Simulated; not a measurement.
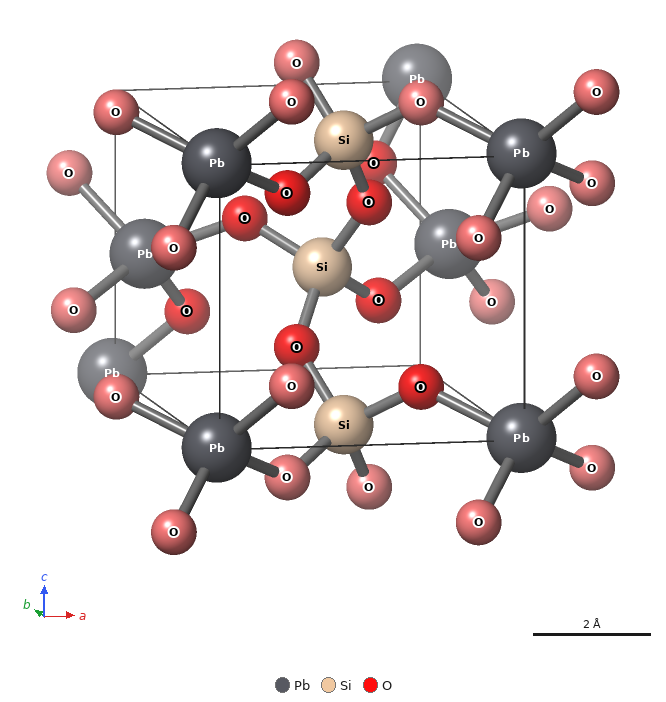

Figure 1. The structure as given in the input (ball-and-stick view of the cell of the calculation, set on other vectors, seen slightly off an axis; neighbours outside the cell are drawn fainter). An atom can appear more than once, as a periodic image. Near neighbours in the periodic cell (some may lie outside the picture): Pb has 4 O at 2.07 to 2.09 Å; Si has 4 O at 1.64 to 1.65 Å; O has 2 Pb at 2.09 Å; O has 2 Si at 1.65 Å; O has 1 Pb at 2.07 Å and 1 Si at 1.64 Å.

**Single-point calculation, with input and output: PbSiO$_{4}$**

System: PbSiO$_{4}$ (12 atoms in the cell).
Method: DFT PBE, scalar-relativistic, plane waves, PAW, no spin polarisation.

The structure derives from a Materials Project entry. It belongs to a series of runs on one base structure; here: band edges sought over the zone.

Input file
```yaml
crystal:
  lattice:
    - [5.3336063139, 0.0, 0.0]
    - [0.0, 4.9272862729, 0.0]
    - [0.0, 0.0, 8.6421249147]
  atoms:
    - { symbol: Pb, position: [0.0, 0.0, -0.0294035518] }
    - { symbol: Si, position: [0.5, 0.5, 0.5219694182] }
    - { symbol: Pb, position: [0.0, 0.5, 0.2794035518] }
    - { symbol: Si, position: [0.5, 0.0, 0.7280305818] }
    - { symbol: O, position: [0.1933649686, 0.25, 0.125] }
    - { symbol: O, position: [0.6189506222, 0.75, 0.625] }
    - { symbol: O, position: [0.2806555757, 0.6516118641, 0.4207805647] }
    - { symbol: O, position: [0.7193444243, 0.1516118641, 0.8292194353] }
    - { symbol: O, position: [0.7193444243, 0.3483881359, 0.4207805647] }
    - { symbol: O, position: [0.2806555757, 0.8483881359, 0.8292194353] }
    - { symbol: O, position: [0.8066350314, 0.75, 0.125] }
    - { symbol: O, position: [0.3810493778, 0.25, 0.625] }
basis:
  ecutwfc: 420
kpoints:
  mp_grid: { grid: [6, 6, 4] }
  band_path: { path: [VBM, CBM], npoints: 2 }
hamiltonian:
  xc: pbe
scf:
  occupations: { method: gaussian, width: 0.02 }
output:
  forces: true
  stress: true
  eigenvalues: true
checkpoint:
  read: start.run
  write: ck
  compress: false
  write_wavefunctions: false
  write_every: 100000
```

Hardware: 2 threads of Arm Neoverse V1, 24 GiB of memory available, shared host.

Command:
```bash
dft run input.yaml --threads 2 --pin off --max-ram 5120MiB --backend cpu --events-out ev --progress --plain --runs-dir out
```

The program's output
```
Engine: dft, aarch64-unknown-linux-gnu
Pseudopotentials: kind: paw
Pseudopotential: Pb, paw, valence charge 14, recommended cutoff 420 eV (normal), Pb.paw
Pseudopotential: Si, paw, valence charge 4, recommended cutoff 420 eV (normal), Si.paw
Pseudopotential: O, paw, valence charge 6, recommended cutoff 420 eV (normal), O.paw
Functional definition: PBE
  parameter kappa = 0.804
  parameter beta = 0.06672455060314922
  exchange = pbe_x(kappa = kappa, mu = beta*pi^2/3)
  correlation = pbe_c(beta = beta)
Crystal: 12 atoms, lattice volume = 227.117 Å³
Basis set: ecut = 420 eV, 4441 PW (Γ), exchange–correlation on 72×72×120 points (8 copies of the dense FFT grid, shifted against one another)
Bands: 54, of which v1, the nominal top of the filled ones, is band 42 counted from 1 (41 counted from 0)
Symmetry: 4 space group operations
Space group: P2221 (ITA 17), of the structure as read, at distance tolerance 6.1e-5 Å
k-points: 48 of 144 (time reversal used)
Non-local potential: Pb, projectors of the file, l = 0: 2, l = 1: 2, l = 2: 2, l = 3: 2
Non-local potential: Si, projectors of the file, l = 0: 2, l = 1: 2, l = 2: 2
Non-local potential: O, projectors of the file, l = 0: 2, l = 1: 2, l = 2: 1
PAW form: soft (Blöchl's): semilocal exchange-correlation on the pseudo side does not see the compensation charge
PAW one-centre angular grid: Pb, 590 points (default); XC on 64 Gauss nodes
PAW one-centre angular grid: Si, 110 points (default); XC on 64 Gauss nodes
PAW one-centre angular grid: O, 110 points (default); XC on 64 Gauss nodes
Initial density: read from a saved state, or passed on in memory by an earlier SCF of this step, an earlier step, the calling program or the single point that the run made first
Stability of the state it starts from, as read at its close in the unpolarized treatment: not read negative (Ritz values of 1 − χ₀K, real part plus size of imaginary part, from 0.98 to 1.2, by its mixing steps under the symmetry group of the SCF that read it)
Initial wavefunctions: pseudopotential atomic-orbital guess
Functional: x = pbe(κ = 0.804, μ = 0.2195149727645171), c = pbe(β = 0.06672455060314922)
iter 1 solved again at ethr=4.91e-7 eV; its pass at ethr=3.10e-3 eV (dr2=4.13e-4 eV) is discarded
SCF iter   1: F=—  HF=-29623.503024 eV  |F-HF|=—  |Δ(HF+E_count)|=         —  Δρ=1.67e-6  dr2=5.69e-9  ethr=4.91e-7  ⟨swp⟩=4.5  Hψ=20597  notcnv=0
eigensolver tolerance schedule: the retry pair's looser diagonalisation over-reported the residual by 72502.08 of it (diagonalisation noise at an unbounded share of the residual, at the tolerance the schedule requests for it); recorded, not acted on — ethr = c·dr2/N_el stays at c = 1.0e-1
preconditioner: auto → Resta (q_TF=auto, 2.312 Å⁻¹)  ε∞=3.1  [insulator: Δε(μ)=1.448 eV  Ē_g=15.625 eV  σ=0.020 eV  W_gap=1.00  n_scr=46 (ndim 8)  ℏωp=22.6 eV  f_vac=0.270  D(μ)=0.00/eV (n_scr^D=0)  ε∞_Penn≈3.1]
SCF iter   2: F=—  HF=-29623.503067 eV  |F-HF|=—  |Δ(HF+E_count)|=   4.32e-5  Δρ=1.98e-6  dr2=7.93e-9  ethr=6.78e-12  ⟨swp⟩=10.4  Hψ=13575  notcnv=0
SCF iter   3: F=-29623.503067 eV  HF=-29623.503067 eV  |F-HF|=1.07e-9  |Δ(HF+E_count)|=   1.41e-9  Δρ=9.12e-7  dr2=1.77e-9  ethr=6.78e-12  ⟨swp⟩=1.3  Hψ=6627  notcnv=0
SCF 1 converged in 3 iterations: F = -29623.503067 eV  dr2 = 1.77e-9
  greatest PAW one-centre occupation: 0.983 electrons in one spin orbital (limit 2), on the Pb atom at site 2 (counted from 0), in its partial waves of l = 2
NSCF: frozen V_eff on 64 k-points
NSCF: frozen V_eff on 64 k-points
NSCF: frozen V_eff on 64 k-points
NSCF: frozen V_eff on 33 k-points
NSCF: frozen V_eff on 14 k-points
NSCF: frozen V_eff on 7 k-points
NSCF: frozen V_eff on 7 k-points
NSCF: frozen V_eff on 7 k-points
NSCF: frozen V_eff on 3 k-points
SCF converged after 3 iterations
Free energy (F): -29623.503067 eV
Harris-Foulkes:  -29623.503067 eV  (|F-HF|=1.07e-9)
Internal energy: -29623.503067 eV  (E = F + TS)
E sigma→0 (E₀):  -29623.503067 eV
Fermi energy:    2.271546 eV
--- Per-component energies (eV) ---
  E_band       = -561.451801
  E_kinetic    = 2072.950867
  E_local      = -7457.916042  (includes V_loc(G=0)·N_el)
  E_nonlocal   = 1141.320047
  E_hartree    = 2888.847498
  E_xc         = -1132.746633
  E_vxc        = -1100.349730  (∫ρ·V_xc dr)
  E_paw        = -23124.110963  (= ΣΔE_a)
  E_vpaw       = -995.170481  (= ΣTr[D̂ρ^β])
  E_aug_tail   = 0.019708  (compensation charges beyond the density's cutoff)
  E_ewald      = -4011.867548
  E_smearing   = -0.000000  (= −TS)
  E_closure    = -0.000000  (closes the sum)
  Σ components = -29623.503067   (vs F -29623.503067, Δ=0.00e0)
--- Forces (eV/Å), atoms counted from 1 ---
  atom   1  Pb     0.00000000    -0.00000000     0.00228743
  atom   2  Si     0.00000000    -0.00000000    -0.00726434
  atom   3  Pb     0.00000000    -0.00000000    -0.00228743
  atom   4  Si     0.00000000     0.00000000     0.00726434
  atom   5  O      0.00070414    -0.00000000     0.00000000
  atom   6  O     -0.00263193    -0.00000000     0.00000000
  atom   7  O     -0.00328875     0.00204704     0.00237517
  atom   8  O      0.00328875     0.00204704    -0.00237517
  atom   9  O      0.00328875    -0.00204704     0.00237517
  atom  10  O     -0.00328875    -0.00204704    -0.00237517
  atom  11  O     -0.00070414     0.00000000    -0.00000000
  atom  12  O      0.00263193     0.00000000     0.00000000
  max |Σ_I F_I| component: 5.42e-18 eV/Å
--- Stress (GPa, compression-positive) ---
       -0.049906       0.000000      -0.000000
        0.000000      -0.028642       0.000000
       -0.000000       0.000000       0.092402
  P = ⅓ Tr σ = 0.0046 GPa (0.046 kbar)
--- Band table (eV; the first three rows and the last of 48) ---
  k-point 0: bands = ["-17.1591", "-16.0808", "-15.9265", "-15.7517", "-15.7326", "-15.6197", "-15.6156", "-15.4630", "-13.6824", "-13.6295", "-13.5241", "-13.4980", "-13.4413", "-13.3696", "-12.9649", "-12.8442", "-12.7193", "-11.8124", "-6.6387", "-4.9199", "-4.9034", "-3.6251", "-2.6141", "-2.0408", "-2.0157", "-1.2745", "-0.9890", "-0.8382", "-0.5071", "-0.1287", "0.0048", "0.0698", "0.1283", "0.3991", "0.4947", "0.5740", "0.8887", "0.9814", "1.1580", "1.2292", "1.2915", "1.5473", "2.9958", "4.8849", "7.8708", "7.8806", "8.7641", "9.2027", "9.6205", "9.7105", "10.4970", "11.0073", "11.8219", "12.2724"]
  k-point 1: bands = ["-17.1585", "-16.0822", "-15.9218", "-15.7844", "-15.6953", "-15.6292", "-15.6069", "-15.4750", "-13.6822", "-13.6260", "-13.5255", "-13.4924", "-13.4431", "-13.3456", "-12.9582", "-12.8514", "-12.7496", "-11.8123", "-6.5026", "-5.5386", "-4.3338", "-3.6164", "-2.5890", "-2.1639", "-2.0529", "-1.2691", "-1.0600", "-0.8559", "-0.4674", "-0.0720", "0.0201", "0.1102", "0.1895", "0.3629", "0.5009", "0.5450", "0.8539", "0.9741", "1.1597", "1.2322", "1.3166", "1.5058", "3.1102", "4.7506", "7.9186", "8.0591", "8.7966", "8.9382", "9.5937", "9.8096", "10.4190", "10.6674", "12.1878", "12.2443"]
  k-point 2: bands = ["-17.1579", "-16.0836", "-15.9165", "-15.8025", "-15.6565", "-15.6554", "-15.5964", "-15.4888", "-13.6819", "-13.6231", "-13.5264", "-13.4881", "-13.4445", "-13.3179", "-12.9505", "-12.8595", "-12.7829", "-11.8122", "-6.2063", "-6.0043", "-4.0623", "-3.6076", "-2.5611", "-2.2990", "-2.0919", "-1.2647", "-1.1250", "-0.8686", "-0.4378", "-0.0062", "0.0805", "0.1069", "0.2237", "0.3379", "0.5070", "0.5243", "0.8168", "0.9675", "1.1495", "1.2546", "1.3457", "1.4485", "3.2396", "4.6035", "7.9598", "8.4498", "8.5228", "8.8360", "9.4748", "9.9802", "10.3043", "10.4484", "12.1287", "12.4280"]
  k-point 47: bands = ["-16.6980", "-16.6980", "-15.7668", "-15.7668", "-15.6705", "-15.6705", "-15.5455", "-15.5455", "-13.6385", "-13.6385", "-13.4663", "-13.4663", "-13.3491", "-13.3491", "-13.0707", "-13.0707", "-12.3013", "-12.3013", "-5.2580", "-5.2580", "-4.8980", "-4.8980", "-2.3042", "-2.3042", "-1.9165", "-1.9165", "-0.6295", "-0.6295", "-0.5133", "-0.5133", "-0.0061", "-0.0061", "0.2480", "0.2480", "0.5980", "0.5980", "1.1799", "1.1799", "1.3052", "1.3052", "1.3666", "1.3666", "4.1193", "4.1193", "7.7739", "7.7739", "9.3200", "9.3200", "10.3840", "10.3840", "10.8791", "10.8791", "11.1532", "11.1532"]
```

Key numbers

```json
{"quantity": "outcome", "value": "converged"}
{"quantity": "space group (tolerance 0.01 Å)", "value": "P222₁ (17)"}
{"quantity": "electrons treated", "value": "84"}
{"quantity": "free energy", "value": "−29623.5031 eV"}
{"quantity": "Fermi energy", "value": "2.272 eV"}
{"quantity": "gap on the k-point mesh", "value": "1.45 eV"}
{"quantity": "gap on the band path", "value": "1.45 eV"}
{"quantity": "pressure", "value": "0.00 GPa"}
{"quantity": "largest force (length of the vector)", "value": "0.007 eV/Å"}
{"quantity": "wall time", "value": "1.8 min (CPU time 3.6 min)"}
{"quantity": "peak memory", "value": "0.71 GiB"}
```

Remarks

Spin–orbit coupling is left out, which matters for Pb.
